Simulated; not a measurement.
# Charge state +3 of V_P in BP (F-43m), part 2 of 2

One charge state (+3) of a vacancy in BP (F-43m), run in a cell of 64 host atoms with 1 P taken out.

Plane-wave PAW DFT, r2SCAN; relaxation and single points of a defect supercell at fixed charge in a uniform background.

So far: Set-up; Relaxation, r2SCAN.

**3. Single point on the relaxed structure**

Level of this step: plane-wave PAW DFT, r2SCAN; single point of a charged defect supercell on the structure relaxed with r2SCAN; PAW set soft_1.

The relaxed structure is kept and the sampling changed to a 2×2×2 shifted mesh. This run also reports how far each state near the gap is spread.

The sampling is now a 2×2×2 shifted mesh.

qp3.point/input.yaml reads:

```yaml
crystal:
  checkpoint: "../qp3.relax.run"
  host: checkpoint
total_charge: 3
basis:
  ecutwfc: 500
  xc_grid: 2
hamiltonian:
  xc: r2scan
  pseudopotentials: { kind: paw, paw: { folder: soft_1 } }
kpoints:
  mp_grid: { grid: [2, 2, 2], shift: [0.5, 0.5, 0.5] }
scf:
  occupations: { method: fermi_dirac, width: 0.01 }
  max_iter: 60
output:
  forces: true
  eigenvalues: true
  charged_corrections:
    epsilon: 9.31
    static_epsilon: 9.42
    defect_position: [0.375, 0.375, 0.625]
  eigenstates: { localisation: true }
  populations: true
checkpoint:
  read: "../qp3.relax.run"
  write: "../qp3.point.run"
  compress: false
  write_wavefunctions: false
  write_every: 100000
```

Command:

```console
> dft run input.yaml --threads 4 --pin off --max-ram 7536MiB --backend cpu --events-out ev --progress --plain --runs-dir out
```

Numbers of over 12 decimals in the logs are rounded to 6 here.

Output:

```text
[...]
crystal.checkpoint: the structure is that of <dir>, a `relax` run, at its step 12: its result, under r2scan at a charge of 3 e; 63 atoms read, 0 with a starting moment; crystal.structure_sha256 for this input is
[...]
Crystal: 63 atoms, lattice volume = 746.819 Å³
Basis set: ecut = 500 eV, 18949 PW (Γ), exchange–correlation on 144×144×144 points (8 copies of the dense FFT grid, shifted against one another)
Bands: 187, of which v1, the nominal top of the filled ones, is band 124 counted from 1 (123 counted from 0)
Symmetry: 1 space group operations
[...]
k-points: 4 of 8 (time reversal used)
[...]
SCF iter   6: F=-28595.880439 eV  HF=-28595.880439 eV  |F-HF|=6.91e-11  |Δ(HF+E_count)|=   2.24e-8  Δρ=2.09e-6  dr2=4.64e-8  dr2_τ=1.29e-9  ethr=4.03e-11  ⟨swp⟩=7.2  Hψ=3365  notcnv=0
SCF 1 converged in 6 iterations: F = -28595.880439 eV  dr2 = 4.64e-8
[...]
SCF converged after 6 iterations
Free energy (F): -28595.880439 eV
[...]
Internal energy: -28595.880439 eV  (E = F + TS)
E sigma→0 (E₀):  -28595.880439 eV
Fermi energy:    8.546411 eV
[...]
--- Forces (eV/Å), atoms counted from 1 ---
  atom   1  B      0.06698714     0.06208147    -0.06588975
  atom   2  B      0.08973245     0.08995622    -0.06452312
  [... 3 atoms left out ...]
  atom   6  P     -0.07172939    -0.07141866     0.01480282
  [... 5 atoms left out ...]
  atom  12  B      0.01634942     0.01597499    -0.01423572
  [... 1 atom left out ...]
  atom  14  P     -0.00797247    -0.03960962     0.05034361
  [... 7 atoms left out ...]
  atom  22  P     -0.05052181    -0.00938128     0.03883064
  [... 3 atoms left out ...]
  atom  26  B      0.01502366     0.02122157    -0.02141699
  [... 1 atom left out ...]
  atom  28  P     -0.00968027    -0.05062675     0.03875032
  [... 1 atom left out ...]
  atom  30  P     -0.08724149    -0.03972848     0.04124041
  [... 10 atoms left out ...]
  atom  41  B      0.01828473     0.01913472    -0.00948958
  [... 14 atoms left out ...]
  atom  56  B      0.02172165     0.01646160    -0.02199343
  [... 3 atoms left out ...]
  atom  60  P     -0.03866577    -0.08757381     0.04082234
  [... 3 atoms left out ...]
  max |Σ_I F_I| component: 2.04e-3 eV/Å
--- Charged-cell corrections in eV (Makov–Payne, q = +3.000 e, ε = 9.310 of the electrons, 9.420 with the ions) ---
[...]
E_corr1          = +2.176612  (monopole, q²α_M/2εL)
  F Makov-Payne    = n/a  (the rows are of the electrons' constant alone; dft place-levels tells what screens the charge)
[...]
--- Band table (eV) ---
[...]
[... further k-points left out ...]
--- Löwdin populations: 63 sites ---
  site symbol       q [e]
     0      B      3.5966
     1      B      3.5782
  [... 3 atoms left out ...]
     5      P      4.2660
  [... 5 atoms left out ...]
    11      B      3.2915
  [... 1 atom left out ...]
    13      P      4.2658
  [... 7 atoms left out ...]
    21      P      4.2657
  [... 3 atoms left out ...]
    25      B      3.2837
  [... 1 atom left out ...]
    27      P      4.2658
  [... 1 atom left out ...]
    29      P      4.2624
  [... 10 atoms left out ...]
    40      B      3.2837
  [... 14 atoms left out ...]
    55      B      3.2838
  [... 3 atoms left out ...]
    59      P      4.2624
  [... 3 atoms left out ...]
  spilling = 0.008362 (of n_electrons = 248.000000)
```

It took 62 s on 4 threads of Arm Neoverse V1, shared host; peak memory 3.4 GiB.

Under r2SCAN at a 2×2×2 shifted mesh the largest force component on this structure is 0.09 eV/Å.

States next to the filling edge at the first k-point, on the run's own zero (eigenstates.tsv). The participation number counts the atoms that a state is spread over, of 63; bands count from 0.

```csv
spin,band,energy (eV),occupation,participation,largest share on,share
both,118,7.335,2.00,50.3,B35,0.04
both,119,7.571,2.00,42.9,P55,0.06
both,120,7.571,2.00,42.9,P55,0.06
both,121,7.706,2.00,52.2,B16,0.03
both,122,8.265,2.00,58.2,B3,0.03
both,123,8.266,2.00,58.1,B9,0.03
both,124,8.787,0.00,13.4,B26,0.15
both,125,9.791,0.00,5.3,B12,0.42
both,126,10.324,0.00,8.3,B41,0.31
both,127,10.324,0.00,8.3,B26,0.24
both,128,10.970,0.00,60.0,P21,0.02
```

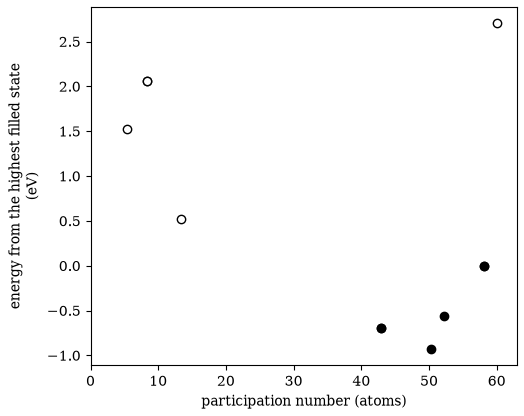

States next to the filling edge at the first k-point: energy against spread. Filled marks are occupied, open marks empty.

Under r2SCAN at the first k-point of a 2×2×2 shifted mesh, the highest filled state is spread over 58 of 63 atoms, and the lowest empty one, 0.52 eV above it, is spread over 13 of 63 atoms.

Valence electrons by atom (Löwdin), nearest atoms first, with the excess over far atoms of the same element, which can also hold differences between inequivalent host sites (the log counts sites from 0):

```csv
atom,distance from the centre (Å),electrons,excess
B26,2.34,3.284,-0.300
B56,2.35,3.284,-0.300
B41,2.35,3.284,-0.301
B12,2.36,3.292,-0.293
P28,3.22,4.266,0.003
P6,3.22,4.266,0.003
P22,3.22,4.266,0.003
P30,3.22,4.262,0.000
```

From the caveats of place-levels on the r2SCAN run of this state at a 2×2×2 shifted mesh, each cut to its opening words:

- charge +3: it parts from the run at its places by a charge that spreads by about 1.8 Å along one vector (1.6 Å or more is wide), by its potential at epsilon 9.31, taken [...]
- charge +3: a band-filling correction moves a carrier to the host's band edge, which changes its energy by -1.823 eV

**4. Results**

```yaml
charge: +3
total_moment: none, the run has no spin polarisation
energy_gained_in_the_first_finished_relaxation_of_this_state_as_set_up: 2.75 eV, from the randomly displaced start
largest_displacement_from_the_ideal_sites: 0.39 Å
atoms_nearest_to_the_centre: B 2.34, B 2.35, B 2.35, B 2.36, P 3.22, P 3.22, P 3.22, P 3.22, P 3.22, P 3.22, P 3.22, P 3.23, P 3.23, P 3.23 Å
highest_filled_state_at_the_first_k_point: spread over 58 of 63 atoms
lowest_empty_state_at_the_first_k_point: 0.52 eV above it, spread over 13 of 63 atoms
```

In words: At charge +3 the cell relaxes by 2.75 eV from its start (a figure that depends in part on that start) in its first finished relaxation; after the last one (r2SCAN) atoms stand up to 0.39 Å from the ideal sites; at the first k-point the highest filled state is spread over 58 of 63 atoms and the lowest empty one lies 0.52 eV above it. place-levels (r2SCAN) holds charge +3 at 0 μB (lowest) and 2 μB (0.03 eV over the lowest), and puts (+3/+2) at -0.09 eV (with band filling) (no change of the lowest state) above the valence top, with a gap of 1.37 eV. The energy fell by 2.755 eV from the randomly displaced start; against the sites as typed, B12 ends farthest off, by 0.39 Å, once the mean shift is taken out. Against a neutral run at the same places, place-levels reads the difference in charge as wide (1.85 Å where it is widest against the cell, wide from 1.57 Å); the carrier so read can be that of either run. Under r2SCAN at a 2×2×2 shifted mesh, the place-levels run that reads this state adds a band-filling term of -1.82 eV, which it does where it finds carriers beyond a band edge of the host. What this leaves open: r2SCAN makes the gap too small and tends to spread out bound carriers.

[Logs are printed without paths, hosts, clocks, repeated set-up lines and the standing remarks that a program may print on its own settings, such as how far it seeks lower states.]

[Hosts, paths, dates, database ids (printed as entryN), source tags and the programs' standing remarks are cut or masked in the printed files.]

[A defect's name tells the site on which it was built; relaxed atoms can leave that site.]

[For some hosts the program warned that the k-mesh of the response run may be too coarse for force constants and the static dielectric constant; such warnings are not shown here.]
